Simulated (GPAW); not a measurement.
# X-ray absorption near the Se K edge of CuSe

CuSe in the tetragonal space group P4/nmm, with a = 3.775 Å and c = 5.438 Å. The absorbing Se atom has four Cu at 2.41 Å as nearest neighbours. The Se K edge was computed with LDA in GPAW, from dipole transitions into the empty bands. One of the 16 atoms of the repeated cell carries a core hole, and the excited electron sits in the lowest empty state. Each line is drawn as a Gaussian of 2.33 eV full width that widens to 3.5 eV at 25 eV.

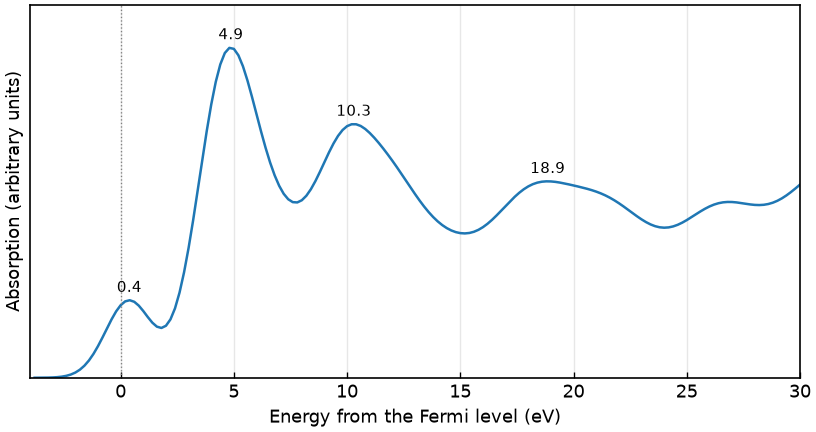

## Questions

1. At what energy does the curve first reach half of its greatest height?
2. Which states does this edge probe?
3. At what energy does the absorption peak in the range shown?

## Answers

1. At about 3.3 eV.
2. The curve maps the empty p states around the Se atom, as the electron comes from a 1s level.
3. 4.9 eV above the Fermi level.

With holes 7.5 Å apart the shape may not be converged with the size of the cell. Whether CuSe takes this structure at room conditions isn't tested here.

Wall times of the underlying runs (GPAW, LDA, CuSe, cutoff 430 eV), all on 4 MPI ranks of Arm Neoverse N1, shared host:

| run | atoms | k-mesh | spectrum's k-mesh | empty bands | core hole | wall time |
| --- | --- | --- | --- | --- | --- | --- |
| SCF | 4 | 7×7×5 | – | – | – | 17 s |
| core-level spectrum | 16 | 4×4×4 | 4×4×4 | 187 | XCH | 15 min |
